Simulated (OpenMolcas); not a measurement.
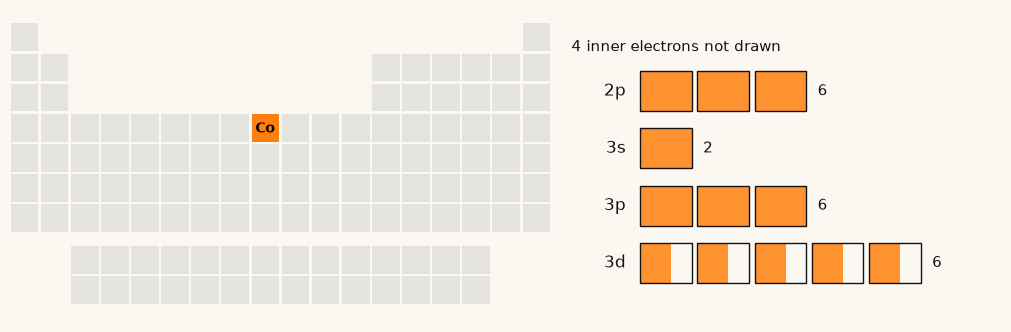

Left, the place of cobalt in the periodic table; right, the outer shells of the leading configuration of the lowest level: a box for each of the 2l + 1 orbitals, shaded by the share of the shell that is filled, with the electron count at the right.

# Co³⁺: multiconfigurational calculation (part 1 of 2)

System: Co³⁺, among 8 point charges of −1.6 e at 2.09 Å, cube (Oh), whose field is part of the energies.
Method: state-averaged CASSCF, active space 6 electrons in the shell 3d, basis ANO-RCC-VDZP, DKH2 scalar Hamiltonian, spin-orbit coupling by RASSI with atomic mean-field integrals (OpenMolcas).

Input file:
```
&GATEWAY
Coord
1

Co 0.0 0.0 0.0
Basis=ANO-RCC-VDZP
Group=XYZ
NoMove
AngMom=0.0 0.0 0.0
AMFI
XField
4 Angstrom 0
1.206662 1.206662 1.206662 -1.600000
1.206662 1.206662 -1.206662 -1.600000
1.206662 -1.206662 1.206662 -1.600000
1.206662 -1.206662 -1.206662 -1.600000
&SEWARD
&RASSCF
FileOrb=start.orb
Symmetry=1
Spin=5
nActEl=6 0 0
Inactive=3 6
Ras2=5 0
CIRoot=5 5 1
SDav=5
CIMx=300
Iter=120 100
PrWF=0.3
OrbListing=Nothing
MaxOrb=0
>>> COPY $Project.JobIph JOB001
&RASSCF
FileOrb=start.orb
Symmetry=1
Spin=3
nActEl=6 0 0
Inactive=3 6
Ras2=5 0
CIRoot=45 45 1
SDav=45
CIMx=300
Iter=120 100
PrWF=0.3
OrbListing=Nothing
MaxOrb=0
>>> COPY $Project.JobIph JOB002
&RASSCF
FileOrb=start.orb
Symmetry=1
Spin=1
nActEl=6 0 0
Inactive=3 6
Ras2=5 0
CIRoot=50 50 1
SDav=50
CIMx=300
Iter=120 100
PrWF=0.3
OrbListing=Nothing
MaxOrb=0
>>> COPY $Project.JobIph JOB003
&RASSI
NrOfJobIphs=3 5 45 50
1 2 3 4 5
1 2 3 4 5 6 7 8 9 10 11 12 13 14 15 16 17 18 19 20 21 22 23 24 25 26 27
28 29 30 31 32 33 34 35 36 37 38 39 40 41 42 43 44 45
1 2 3 4 5 6 7 8 9 10 11 12 13 14 15 16 17 18 19 20 21 22 23 24 25 26 27
28 29 30 31 32 33 34 35 36 37 38 39 40 41 42 43 44 45 46 47 48 49 50
IphNames
JOB001
JOB002
JOB003
EJob
SpinOrbit
DIPRint=1.0
SOCoupling=1000.0
Subsets=2
Property=9
'ANGMOM' 1 'ANGMOM' 2 'ANGMOM' 3 'MLTPL  1' 1 'MLTPL  1' 2 'MLTPL  1' 3
'AMFI' 1 'AMFI' 2 'AMFI' 3
SOProperty=3
'ANGMOM' 1 'ANGMOM' 2 'ANGMOM' 3
```

The file start.orb holds starting orbitals from an earlier step. A driver script formed the levels outside the program, from RASSI's spin-orbit matrix and the active-space energies, averaged over the components of each term or state.

Command:
```bash
OMP_NUM_THREADS=1 MOLCAS_MEM=1689 MOLCAS_PROJECT=a pymolcas a.inp > a.log  # once for each step of the input, in one work folder
```

Log (extracts):
```
--- SEWARD ---
Basis set label: CO.ANO-RCC...5S4P2D1F.

      Electronic valence basis set:
      ------------------
      Associated Effective Charge  27.000000 au
      Associated Actual Charge     27.000000 au
      Nuclear Model: Point charge

      Shell  nPrim  nBasis  Cartesian Spherical Contaminant
         s      21       5        X
         p      15       4        X
         d      10       2                 X
         f       6       1                 X
                  Relativistic Douglas-Kroll-Hess integrals:
                    - DKH order of Hamiltonian: 2
                    - DKH order of Properties : 0
                  Atomic mean-field integrals
--- RASSCF ---
Wave function specifications:
      -----------------------------

      Number of closed shell electrons          18
      Number of electrons in active shells       6
      Max number of holes in RAS1 space          0
      Max nr of electrons in RAS3 space          0
      Number of inactive orbitals                9
      Number of active orbitals                  5
      Number of secondary orbitals              20
      Spin quantum number                      2.0
      State symmetry                             1
Orbital specifications:
      -----------------------

      Symmetry species                           1   2
                                                ag  au
      Frozen orbitals                            0   0
      Inactive orbitals                          3   6
      Active orbitals                            5   0
      RAS1 orbitals                              0   0
      RAS2 orbitals                              5   0
      RAS3 orbitals                              0   0
      Secondary orbitals                         7  13
      Deleted orbitals                           0   0
      Number of basis functions                 15  19
      Number of CSFs                             5
      Number of root(s) required                 5
      Iter CI   SX   CI       RASSCF       Energy    max ROT     max BLB   max BLB  Level Ln srch  Step   QN
          iter iter root      energy       change     param      element    value   shift minimum  type update
 Nr of preliminary CI iterations:   1
      Total energies have been shifted. Add                -1000.00 au
        1   1    5    0  -399.23531210    0.00E+00  -1.58E-01*   5  12 1  4.85E-01*  0.24   0.00    SX    NO
        2   1    5    0  -399.53126919   -2.96E-01* -4.01E-02    4  10 2  3.14E-01*  0.67   0.00    SX    NO
        3   1    5    0  -399.56504407   -3.38E-02*  1.74E-02    5  11 2 -5.93E-02*  0.52   0.00    SX    NO
        4   1    5    0  -399.56818061   -3.14E-03* -5.83E-03    6  12 2  3.39E-02*  0.57   0.00    SX    NO
        5   1    5    0  -399.56865477   -4.74E-04* -1.70E-03    5  11 2 -1.02E-02*  0.55   0.73    QN   YES
        6   1    4    0  -399.56872944   -7.47E-05* -1.10E-04    6  12 2  3.63E-04*  0.56   1.01    QN   YES
        7   1    3    0  -399.56872964   -2.00E-07* -3.91E-05    5  11 2  1.16E-04*  0.56   1.37    QN   YES
        8   1    3    0  -399.56872966   -1.72E-08*  3.19E-06    6  13 1 -8.32E-06   0.56   1.01    QN   YES
        9   1    3    0  -399.56872966   -8.64E-11   1.53E-06    8  15 1 -2.64E-06   0.56   1.44    QN   YES
      Convergence after  9 iterations
       10   1    3    0  -399.56872966   -1.14E-11   1.53E-06    6   9 2  1.04E-07   0.56   1.44    QN   YES
      Natural orbitals and occupation numbers for root  1
      sym 1:   1.000000   2.000000   1.000000   1.000000   1.000000
      Natural orbitals and occupation numbers for root  2
      sym 1:   1.000000   1.000000   1.000000   1.000000   2.000000
      Natural orbitals and occupation numbers for root  3
      sym 1:   2.000000   1.000000   1.000000   1.000000   1.000000
::    RASSCF root number  1 Total energy:  -1399.57491856
::    RASSCF root number  2 Total energy:  -1399.57491856
::    RASSCF root number  3 Total energy:  -1399.56460373
::    RASSCF root number  4 Total energy:  -1399.56460373
::    RASSCF root number  5 Total energy:  -1399.56460373
--- RASSCF ---
Wave function specifications:
      -----------------------------

      Number of closed shell electrons          18
      Number of electrons in active shells       6
      Max number of holes in RAS1 space          0
      Max nr of electrons in RAS3 space          0
      Number of inactive orbitals                9
      Number of active orbitals                  5
      Number of secondary orbitals              20
      Spin quantum number                      1.0
      State symmetry                             1
Orbital specifications:
      -----------------------

      Symmetry species                           1   2
                                                ag  au
      Frozen orbitals                            0   0
      Inactive orbitals                          3   6
      Active orbitals                            5   0
      RAS1 orbitals                              0   0
      RAS2 orbitals                              5   0
      RAS3 orbitals                              0   0
      Secondary orbitals                         7  13
      Deleted orbitals                           0   0
      Number of basis functions                 15  19
      Number of CSFs                            45
      Number of root(s) required                45
      Iter CI   SX   CI       RASSCF       Energy    max ROT     max BLB   max BLB  Level Ln srch  Step   QN
          iter iter root      energy       change     param      element    value   shift minimum  type update
 Nr of preliminary CI iterations:   1
      Total energies have been shifted. Add                -1000.00 au
        1   1    3    0  -399.38946697    0.00E+00   7.83E-03    7  14 1 -2.15E-02*  0.56   0.00    SX    NO
        2   1    5    0  -399.39019173   -7.25E-04* -1.29E-03    6  10 2 -1.61E-02*  0.54   0.00    SX    NO
        3   1    4    0  -399.39026655   -7.48E-05* -9.22E-04    7  14 1 -2.53E-03*  0.54   0.00    SX    NO
        4   1    4    0  -399.39027570   -9.15E-06* -2.36E-04    6  10 2 -1.88E-03*  0.54   0.00    SX    NO
        5   1    4    0  -399.39027692   -1.22E-06* -8.78E-05    6  10 2  4.55E-04*  0.54   0.74    QN   YES
        6   1    3    0  -399.39027713   -2.02E-07* -8.93E-06    6  10 2 -3.54E-05   0.54   1.03    QN   YES
        7   1    3    0  -399.39027713   -1.96E-09  -2.00E-06    6  10 2 -1.13E-05   0.54   1.25    QN   YES
      Convergence after  7 iterations
        8   1    3    0  -399.39027713   -9.75E-11  -2.00E-06    7  14 1  2.84E-07   0.54   1.25    QN   YES
      Natural orbitals and occupation numbers for root  1
      sym 1:   0.574252   1.013027   1.670062   1.005137   1.737522
      Natural orbitals and occupation numbers for root  2
      sym 1:   1.009206   1.008357   1.770713   0.578991   1.632733
      Natural orbitals and occupation numbers for root  3
      sym 1:   1.013959   0.574725   1.664049   1.004241   1.743025
::    RASSCF root number  1 Total energy:  -1399.45962204
::    RASSCF root number  2 Total energy:  -1399.45962204
::    RASSCF root number  3 Total energy:  -1399.45962204
::    RASSCF root number  4 Total energy:  -1399.45657341
::    RASSCF root number  5 Total energy:  -1399.45657341
::    RASSCF root number  6 Total energy:  -1399.45121235
::    RASSCF root number  7 Total energy:  -1399.45121235
::    RASSCF root number  8 Total energy:  -1399.45121235
::    RASSCF root number  9 Total energy:  -1399.44968206
::    RASSCF root number 10 Total energy:  -1399.44968206
::    RASSCF root number 11 Total energy:  -1399.44968206
::    RASSCF root number 12 Total energy:  -1399.44133345
::    RASSCF root number 13 Total energy:  -1399.44133345
::    RASSCF root number 14 Total energy:  -1399.44133345
::    RASSCF root number 15 Total energy:  -1399.43837878
::    RASSCF root number 16 Total energy:  -1399.43505964
::    RASSCF root number 17 Total energy:  -1399.43505964
::    RASSCF root number 18 Total energy:  -1399.43505964
::    RASSCF root number 19 Total energy:  -1399.42858467
::    RASSCF root number 20 Total energy:  -1399.42858467
::    RASSCF root number 21 Total energy:  -1399.42858467
::    RASSCF root number 22 Total energy:  -1399.42696660
::    RASSCF root number 23 Total energy:  -1399.42282282
::    RASSCF root number 24 Total energy:  -1399.42282282
::    RASSCF root number 25 Total energy:  -1399.42282282
::    RASSCF root number 26 Total energy:  -1399.42261839
::    RASSCF root number 27 Total energy:  -1399.42261839
::    RASSCF root number 28 Total energy:  -1399.41669029
::    RASSCF root number 29 Total energy:  -1399.41669029
::    RASSCF root number 30 Total energy:  -1399.41669029
--- RASSCF ---
Wave function specifications:
      -----------------------------

      Number of closed shell electrons          18
      Number of electrons in active shells       6
      Max number of holes in RAS1 space          0
      Max nr of electrons in RAS3 space          0
      Number of inactive orbitals                9
      Number of active orbitals                  5
      Number of secondary orbitals              20
      Spin quantum number                      0.0
      State symmetry                             1
Orbital specifications:
      -----------------------

      Symmetry species                           1   2
                                                ag  au
      Frozen orbitals                            0   0
      Inactive orbitals                          3   6
      Active orbitals                            5   0
      RAS1 orbitals                              0   0
      RAS2 orbitals                              5   0
      RAS3 orbitals                              0   0
      Secondary orbitals                         7  13
      Deleted orbitals                           0   0
      Number of basis functions                 15  19
      Number of CSFs                            50
      Number of root(s) required                50
      Iter CI   SX   CI       RASSCF       Energy    max ROT     max BLB   max BLB  Level Ln srch  Step   QN
          iter iter root      energy       change     param      element    value   shift minimum  type update
 Nr of preliminary CI iterations:   1
      Total energies have been shifted. Add                -1000.00 au
        1   1    3    0  -399.30145533    0.00E+00   3.93E-03    7  14 1 -1.08E-02*  0.54   0.00    SX    NO
        2   1    4    0  -399.30163510   -1.80E-04*  6.43E-04    5  11 2 -8.05E-03*  0.53   0.00    SX    NO
        3   1    4    0  -399.30165423   -1.91E-05*  4.77E-04    7  14 1 -1.31E-03*  0.54   0.00    SX    NO
        4   1    4    0  -399.30165665   -2.42E-06*  1.28E-04    5  11 2 -9.67E-04*  0.53   0.00    SX    NO
        5   1    4    0  -399.30165698   -3.37E-07*  4.69E-05    5  11 2  2.49E-04*  0.54   0.73    QN   YES
        6   1    3    0  -399.30165704   -5.83E-08* -3.74E-06    5  11 2 -1.79E-05   0.53   1.03    QN   YES
        7   1    3    0  -399.30165704   -4.64E-10   8.71E-07    5  11 2 -5.61E-06   0.53   1.26    QN   YES
      Convergence after  7 iterations
        8   1    3    0  -399.30165704   -2.50E-11   8.71E-07    7  14 1  1.06E-07   0.53   1.26    QN   YES
      Natural orbitals and occupation numbers for root  1
      sym 1:   0.663301   1.083336   1.722764   0.922486   1.608113
      Natural orbitals and occupation numbers for root  2
      sym 1:   1.608113   0.696080   1.722764   0.856929   1.116114
      Natural orbitals and occupation numbers for root  3
      sym 1:   1.012726   0.643405   1.951603   0.990749   1.401516
::    RASSCF root number  1 Total energy:  -1399.40183700
::    RASSCF root number  2 Total energy:  -1399.40183700
::    RASSCF root number  3 Total energy:  -1399.40132797
::    RASSCF root number  4 Total energy:  -1399.40132797
::    RASSCF root number  5 Total energy:  -1399.40132797
::    RASSCF root number  6 Total energy:  -1399.39817944
::    RASSCF root number  7 Total energy:  -1399.39380970
::    RASSCF root number  8 Total energy:  -1399.39380970
::    RASSCF root number  9 Total energy:  -1399.39380970
::    RASSCF root number 10 Total energy:  -1399.39353868
::    RASSCF root number 11 Total energy:  -1399.39312598
::    RASSCF root number 12 Total energy:  -1399.39312598
::    RASSCF root number 13 Total energy:  -1399.39312598
::    RASSCF root number 14 Total energy:  -1399.38853647
::    RASSCF root number 15 Total energy:  -1399.38853647
::    RASSCF root number 16 Total energy:  -1399.38853647
::    RASSCF root number 17 Total energy:  -1399.38323139
::    RASSCF root number 18 Total energy:  -1399.38323139
::    RASSCF root number 19 Total energy:  -1399.37786982
::    RASSCF root number 20 Total energy:  -1399.37786982
::    RASSCF root number 21 Total energy:  -1399.37786982
::    RASSCF root number 22 Total energy:  -1399.37495188
::    RASSCF root number 23 Total energy:  -1399.35190094
::    RASSCF root number 24 Total energy:  -1399.34484273
::    RASSCF root number 25 Total energy:  -1399.34484273
::    RASSCF root number 26 Total energy:  -1399.33575501
::    RASSCF root number 27 Total energy:  -1399.33575501
::    RASSCF root number 28 Total energy:  -1399.33575501
::    RASSCF root number 29 Total energy:  -1399.30376268
::    RASSCF root number 30 Total energy:  -1399.30376268
```

(Continued in part 2.) Outcome of the run: converged.

Run time: the OpenMolcas run behind this took 19 s of wall time on one thread of Arm Neoverse V2. The host was shared with other jobs.
